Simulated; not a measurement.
# VO2F (Cc): F_O (site 1), q = 0, part 2 of 2

One charge state (0) of a antisite in VO2F (Cc), run in a cell of 64 host atoms with 1 O taken out and 1 F put in.

Plane-wave PAW DFT, PBEsol; relaxation and single points of a defect supercell.

So far: Starting point; Relaxing the atoms, PBEsol.

### 3. Single point

Level of this step: plane-wave PAW DFT, PBEsol; single point of a neutral defect supercell on the structure relaxed with PBEsol.

Defect states can disperse in a cell of this size, so the energy is taken again at a 2×2×2 shifted mesh, on the relaxed structure. This run also reports how far each state near the gap is spread, and the spin density at the nuclei.

The sampling is now a 2×2×2 shifted mesh.

The input, q0_M1.point/input.yaml:

```yaml
crystal:
  checkpoint: "../q0_M1.relax.run"
  host: checkpoint
basis:
  ecutwfc: 420
  xc_grid: 2
hamiltonian:
  xc: pbesol
kpoints:
  mp_grid: { grid: [2, 2, 2], shift: [0.5, 0.5, 0.5] }
magnetization:
  spin_polarized: true
  initial_magnetization: 1
  spin_locking: { lock_magnetization: hard }
scf:
  occupations: { method: fermi_dirac, width: 0.01 }
  max_iter: 80
output:
  forces: true
  eigenvalues: true
  charged_corrections:
    epsilon: [[5.36, 0.0, -1.05], [0.0, 4.78, 0.0], [-1.05, 0.0, 5.39]]
    static_epsilon: [[25.77, 0.0, -18.98], [0.0, 17.42, 0.0], [-18.98, 0.0, 27.15]]
    defect_position: [0.515568, 0.495136, 0.529416]
  eigenstates: { localisation: true }
  populations: true
  efg: {}
  band_densities: [{ bands: [v1, v1] }, { bands: [c1, c1] }]
  write_density: true
  write_potential: true
  volumetric_format: npy
checkpoint:
  read: "../q0_M1.relax.run"
  write: "../q0_M1.point.run"
  compress: false
  write_wavefunctions: false
  write_every: 100000
```

Run with:

```sh
> dft run input.yaml --threads 4 --pin off --max-ram 7536MiB --backend cpu --events-out ev --progress --plain --runs-dir out
```

Numbers of over 12 decimals in the logs are rounded to 6 here.

Log:

```text
[...]
crystal.checkpoint: the structure is that of <dir>, a `relax` run, at its step 9: its result, under pbesol at a charge of 0 e; 64 atoms read, 0 with a starting moment; crystal.structure_sha256 for this input is
[...]
Crystal: 64 atoms, lattice volume = 803.695 Å³
Basis set: ecut = 420 eV, 15709 PW (Γ), exchange–correlation on 144×144×144 points (8 copies of the dense FFT grid, shifted against one another)
Bands: 321, of which v1, the nominal top of the filled ones, is band 257 counted from 1 (256 counted from 0)
Symmetry: 1 space group operations
[...]
k-points: 4 of 8 (time reversal used)
[...]
Stability of the state it starts from, as read at its close in the collinear treatment: not read negative (Ritz values of 1 − χ₀K, real part plus size of imaginary part, from 1.0 to 1.1, by its mixing steps under no symmetry); [...]
Starting moments: Σ|m| = 1 μB on 64 of 64 sites; this step starts from the density that it was given
[...]
iter 1 solved again at ethr=1.88e-5 eV; its pass at ethr=3.10e-3 eV (dr2=9.64e-2 eV) is discarded
[...]
SCF iter  16: F=-77190.730699 eV  HF=-77190.730699 eV  |F-HF|=2.13e-8  |Δ(HF+E_count)|=   1.29e-8  Δρ=8.98e-7 (↑8.98e-7 ↓8.08e-7)  dr2=3.07e-8  dr2_m=3.56e-10  M=1.000 μB ∫|m|=1.538 μB  ethr=6.55e-12  ⟨swp⟩=7.0  Hψ=12126  notcnv=0
SCF 1 converged in 16 iterations: F = -77190.730699 eV  dr2 = 3.07e-8
[...]
SCF converged after 16 iterations
[...]
Magnetization: 1.0000 μB (257.0000 up, 256.0000 down)
Absolute magnetization: 1.5385 μB (∫|ρ↑−ρ↓|, with the PAW one-centre terms)
[...]
Per-site moments (μB) at R_I (Å): [(0.0002667, 0.662873), (0.000204798, 0.663683), (-0.000465766, 0.662873), [... 61 left out ...]
Free energy (F): -77190.730699 eV
[...]
Internal energy: -77190.729795 eV  (E = F + TS)
E sigma→0 (E₀):  -77190.730247 eV
Entropy (-TS):   -0.000904 eV (-0.014 meV/atom)
Fermi energy:    5.287553 (↑ 5.306661, ↓ 4.500222) eV
[...]
--- Forces (eV/Å), atoms counted from 1 ---
  atom   1  V     -0.04985341     0.00244124     0.04604486
  atom   2  V     -0.05976880    -0.00790710     0.05234891
  [... 14 atoms left out ...]
  atom  17  V     -0.06617845    -0.12923418    -0.02160029
  [... 1 atom left out ...]
  atom  19  O     -0.01078368     0.00690144    -0.01521037
  [... 10 atoms left out ...]
  atom  30  F      0.03164413     0.00745052    -0.00413728
  [... 1 atom left out ...]
  atom  32  F     -0.01729020     0.05900490     0.05125702
  [... 3 atoms left out ...]
  atom  36  O      0.01255166     0.03545388     0.02333873
  [... 5 atoms left out ...]
  atom  42  V     -0.05540584     0.11438074    -0.01758457
  [... 1 atom left out ...]
  atom  44  O      0.02575425    -0.00067586     0.00548720
  atom  45  O     -0.00258887    -0.01889060    -0.03035330
  [... 2 atoms left out ...]
  atom  48  F      0.03567406    -0.07127828    -0.04198846
  [... 12 atoms left out ...]
  atom  61  O      0.06710992     0.00239465     0.01448344
  [... 3 atoms left out ...]
  max |Σ_I F_I| component: 1.03e-4 eV/Å
--- PAW observables at the nuclei: V_zz in 10²¹ V/m², potentials from the cell's mean, atoms counted from 1 ---
  [... 32 lines on atoms farther from the defect left out ...]
  atom  17  V  V_zz =    +5.964043   η = 0.9077   by run symmetry: allowed
            electrostatic potential = -2684.110395 V   contact ρ = 65851.566863 e/Å³   contact ρ_s (e/Å³): all electrons -0.177885, valence +0.080359
  [... 2 lines on atoms farther from the defect left out ...]
  atom  19  O  V_zz =    +2.816853   η = 0.6144   by run symmetry: allowed
[...]
atom  30  F  V_zz =   +14.223577   η = 0.0116   by run symmetry: allowed
[...]
atom  32  F  V_zz =   +11.939204   η = 0.0942   by run symmetry: allowed
[...]
atom  36  O  V_zz =    -5.021315   η = 0.1905   by run symmetry: allowed
[...]
atom  42  V  V_zz =    +5.673187   η = 0.8861   by run symmetry: allowed
[...]
atom  44  O  V_zz =    -5.032352   η = 0.2079   by run symmetry: allowed
[...]
atom  45  O  V_zz =    +2.665318   η = 0.5093   by run symmetry: allowed
[...]
atom  48  F  V_zz =   +11.870417   η = 0.0751   by run symmetry: allowed
[...]
atom  61  O  V_zz =    +1.858134   η = 0.8800   by run symmetry: allowed
[...]
--- Band table (eV; the first three rows and the last of 8) ---
[...]
[... further k-points left out ...]
--- Löwdin populations: 64 sites ---
  site symbol       q [e]    m [muB]
     0      V     11.5896     0.0005
     1      V     11.5898     0.0004
  [... 14 atoms left out ...]
    16      V     11.5655     0.1490
  [... 1 atom left out ...]
    18      O      6.3883    -0.0171
  [... 10 atoms left out ...]
    29      F      7.4125     0.0071
  [... 1 atom left out ...]
    31      F      7.4697     0.0007
  [... 3 atoms left out ...]
    35      O      6.4593    -0.0304
  [... 5 atoms left out ...]
    41      V     11.5649     0.2247
  [... 1 atom left out ...]
    43      O      6.4649    -0.0443
    44      O      6.3830    -0.0261
  [... 2 atoms left out ...]
    47      F      7.4717    -0.0004
  [... 12 atoms left out ...]
    60      O      6.4118    -0.0008
  [... 3 atoms left out ...]
  spilling = 0.003017 (of n_electrons = 513.000000)
--- Band densities, each state counted as filled ---
  window                                       electrons  max residual (eV)  cut levels
  bands: [v1, v1]                    1.000000 + 1.000000             6.9e-5           0
  bands: [c1, c1]                    1.000000 + 1.000000             3.1e-5           0
```

Elapsed: 4.8 min, on 4 threads of Arm Neoverse V1, shared host; peak memory 5.1 GiB; 18 min of CPU time.

Under PBEsol at a 2×2×2 shifted mesh the largest force component on this structure is 0.18 eV/Å, so it isn't at rest in these settings.

From eigenstates.tsv, first k-point; energies on the run's zero. The participation number counts the atoms that a state is spread over, of 64; bands count from 0.

```
spin  band  energy (eV)  occupation  participation  largest share on  share
down   250        3.336        1.00           32.2               O46   0.06
down   251        3.374        1.00           29.3               O12   0.06
down   252        3.379        1.00           30.1               O54   0.06
down   253        3.409        1.00           27.3               O28   0.08
down   254        3.468        1.00           24.7               O46   0.09
down   255        3.543        1.00           29.3               O22   0.08
down   256        5.309        0.00           10.7               V33   0.14
down   257        5.511        0.00           14.5               V49   0.09
down   258        5.629        0.00           13.7                V1   0.10
down   259        5.888        0.00           10.5               V34   0.16
down   260        6.151        0.00           20.5               V57   0.10
  up   251        3.379        1.00           29.5               O54   0.06
  up   252        3.390        1.00           26.7               O36   0.10
  up   253        3.418        1.00           25.0               O28   0.09
  up   254        3.478        1.00           23.7               O46   0.10
  up   255        3.557        1.00           25.7               O22   0.10
  up   256        5.033        1.00           11.4               V25   0.15
  up   257        5.511        0.00           14.5               V49   0.09
  up   258        5.576        0.00           11.9               V33   0.14
  up   259        5.628        0.00           13.7                V1   0.10
  up   260        5.995        0.00            8.8               V17   0.22
  up   261        6.114        0.00           21.3               V57   0.08
```

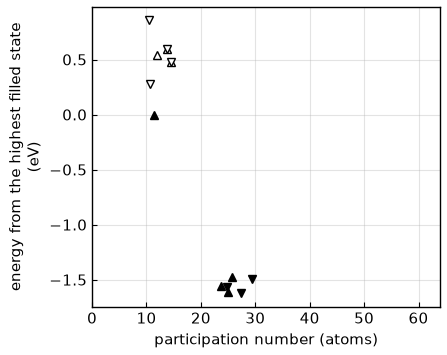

States next to the filling edge at the first k-point: energy against spread. Filled marks are occupied, open marks empty; triangles up and down are the spins.

Under PBEsol at the first k-point of a 2×2×2 shifted mesh, the highest filled state is spin up, spread over 11 of 64 atoms, and the lowest empty one, 0.28 eV above it, is spin down, spread over 11 of 64 atoms.

Löwdin populations of the atoms near the centre, and their excess over far atoms of the same element, which can also hold differences between inequivalent host sites (the log counts sites from 0):

```
atom  distance from the centre (Å)  electrons  excess
 F30                          0.05      7.412  -0.045
 V42                          1.88     11.565  -0.028
 V17                          1.91     11.565  -0.027
 F48                          2.53      7.472   0.014
 O36                          2.56      6.459   0.024
 O45                          2.61      6.383  -0.052
 F32                          2.63      7.470   0.012
 O19                          2.64      6.388  -0.047
```

The largest moments in the atoms' spheres: V25 0.19, V34 0.16, V42 0.14, V17 0.10, V41 0.05, V18 0.05 μB.

Contact couplings A = (2/3) μ0 ge μB gN μN ρs / (2S h), for each element's most abundant magnetic isotope:

```
atom  isotope  distance from the centre (Å)  contact spin density (e/Å³)  A (MHz)
 V25      51V                          4.20                       -0.322    -56.2
 V34      51V                          4.01                       -0.278    -48.5
 V42      51V                          1.88                       -0.267    -46.6
 V17      51V                          1.91                       -0.178    -31.0
 V41      51V                          5.52                      -0.0868    -15.1
 V33      51V                          4.00                      -0.0855    -14.9
 V18      51V                          5.58                      -0.0840    -14.6
 V26      51V                          4.25                      -0.0790    -13.8
 O22      17O                          5.13                      -0.0884      7.9
 O44      17O                          2.64                      -0.0784      7.0
```

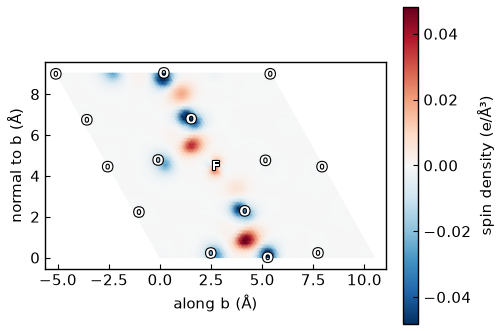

Spin density in the bc plane at fractional x = 0.516, through the centre, with atoms of O and F within 0.45 Å of it.

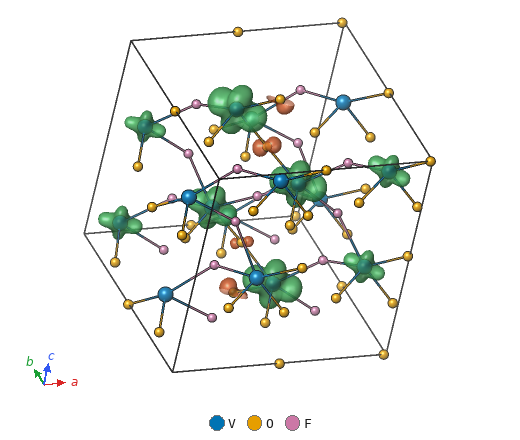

Surfaces of spin density = ±0.045 e/Å³, which hold about 50 % of the integral of its size. The two colours are the two signs. Bonds to atoms that aren't drawn are left out.

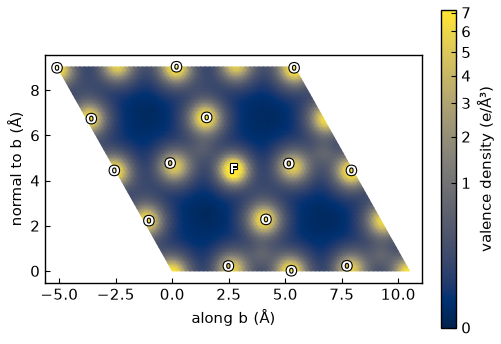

Valence density in the bc plane at fractional x = 0.516, through the centre, with atoms of O and F within 0.45 Å of it. It is the smooth field of the valence electrons, not physical close to the nuclei. The colour scale is stretched toward low values.

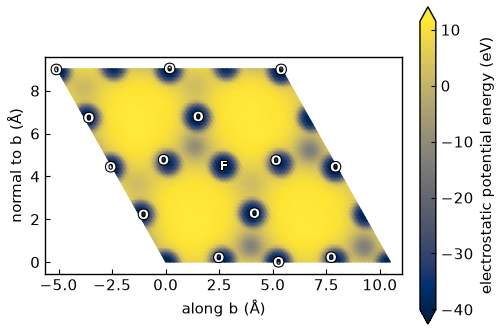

Electrostatic potential energy in the bc plane at fractional x = 0.516, through the centre, with atoms of O and F within 0.45 Å of it. With pseudopotentials it is smooth inside the atoms' cores, unlike the true potential.

From the caveats of place-levels on the PBEsol run of this state at a 2×2×2 shifted mesh, each cut to its opening words:

- charge 0 (1 μB): its sublattices stand up to 0.0907 Å off the host's, which by the two runs' forces adds about -0.04 eV to its energy against the host's, and moves the band [...]
- charge 0 (1 μB): its displacements don't fall off away from the defect: farther atoms stand 0.098 Å off the host's places

### 4. What came out

| Property | Result |
| --- | --- |
| charge | 0 |
| total moment | 1.00 μB, locked in the input |
| energy gained in the first finished relaxation of this state as set up | 2.10 eV, from the randomly displaced start |
| largest displacement from the ideal sites | 0.22 Å |
| neighbours of F30 | V 1.89, V 1.90, F 2.57, F 2.58, O 2.59, O 2.61, O 2.63, O 2.63, O 2.67 Å |
| move of F30 off its site | 0.05 Å |
| highest filled state at the first k-point | spin up, spread over 11 of 64 atoms |
| lowest empty state at the first k-point | 0.28 eV above it, spin down, spread over 11 of 64 atoms |

What this shows: At charge 0 the cell relaxes by 2.10 eV from its start (a figure that depends in part on that start) in its first finished relaxation; after the last one (PBEsol) atoms stand up to 0.22 Å from the ideal sites; at the first k-point the highest filled state is spread over 11 of 64 atoms and the lowest empty one lies 0.28 eV above it. place-levels (PBEsol) holds charge 0 at 1 μB, and puts (+1/0) at 1.23 eV above the valence top, with a gap of 1.58 eV. The energy fell by 2.095 eV from the randomly displaced start; against the sites as typed, V42 ends farthest off, by 0.22 Å, once the mean shift is taken out. What this leaves open: PBEsol makes the gap too small and tends to spread out bound carriers; force components of up to 0.18 eV/Å remain in a run at the final settings.

[Logs are printed without paths, hosts, clocks, repeated set-up lines and the standing remarks that a program may print on its own settings, such as how far it seeks lower states.]

[Hosts, paths, dates, database ids (printed as entryN), source tags and the programs' standing remarks are cut or masked in the printed files.]

[A defect's name tells the site on which it was built; relaxed atoms can leave that site.]

[For some hosts the program warned that the k-mesh of the response run may be too coarse for force constants and the static dielectric constant; such warnings are not shown here.]
